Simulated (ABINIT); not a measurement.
# NaH (Fm-3m): how ε∞ follows the gap

The empty bands of NaH (Fm-3m) are shifted up rigidly by Δ, and ε∞ is computed for each shift.

Symmetry: Fm-3m, No. 225, cubic system. The conventional cell has a = 4.880 Å, b = 4.880 Å, c = 4.880 Å, α = 90.00°, β = 90.00°, γ = 90.00°. Na on site a is surrounded by 6 H at 2.44 Å. Around H on site b lie 6 Na at 2.44 Å.

Method: ABINIT 10.8.3, PBE, independent particles, k-mesh 12×12×12, Lorentzian half width 0.04 eV.

Launch of the response step: `optic optic.abi`. The series took 23 s in all, its band step included, on 4 threads of Arm Neoverse V2 (shared host).

| Δ (eV) | ε∞ |
| --- | --- |
| 0.00 | 3.127 |
| 0.40 | 2.993 |
| 0.80 | 2.875 |
| 1.20 | 2.772 |
| 1.60 | ? |
| 2.00 | 2.596 |

With one effective transition at E₀ and fixed dipole strength, ε∞ − 1 = A/(E₀ + Δ), so 1/(ε∞ − 1) is linear in Δ.

Working, on the rows shown:

| x = Δ (eV) | y = 1/(ε∞ − 1) |
| --- | --- |
| 0 | 0.470146 |
| 0.4 | 0.501756 |
| 0.8 | 0.533333 |
| 1.2 | 0.564334 |
| 2 | 0.626566 |

Means: x̄ = 0.88, ȳ = 0.53923. Σ(x − x̄)(y − ȳ) = 0.1851, Σ(x − x̄)² = 2.368. Slope = 0.1851 / 2.368 = 0.07817; intercept = ȳ − slope · x̄ = 0.47044. Turned back into ε∞, the line misses the rows shown by at most 0.0013.

Problem. What does the fit predict for the withheld row, and how well does it do?

Solution. At x = 1.6 the line gives y = 0.59551, that is 2.679. The run gave 2.679, so the interpolation holds to the digits printed.

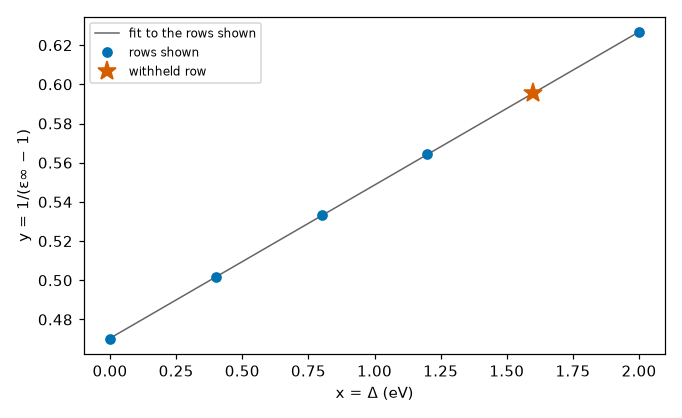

Refitted with all rows, the slope is 0.07819 and the intercept 0.47043. These give E₀ = intercept/slope = 6.0 eV. Over the first step ε∞ falls by 11 % per eV. Excitons are left out and so are local fields; PBE gaps are as a rule too small. The values come from a sum over the points of one k-mesh and carry its error, which grows as the direct gap shrinks.
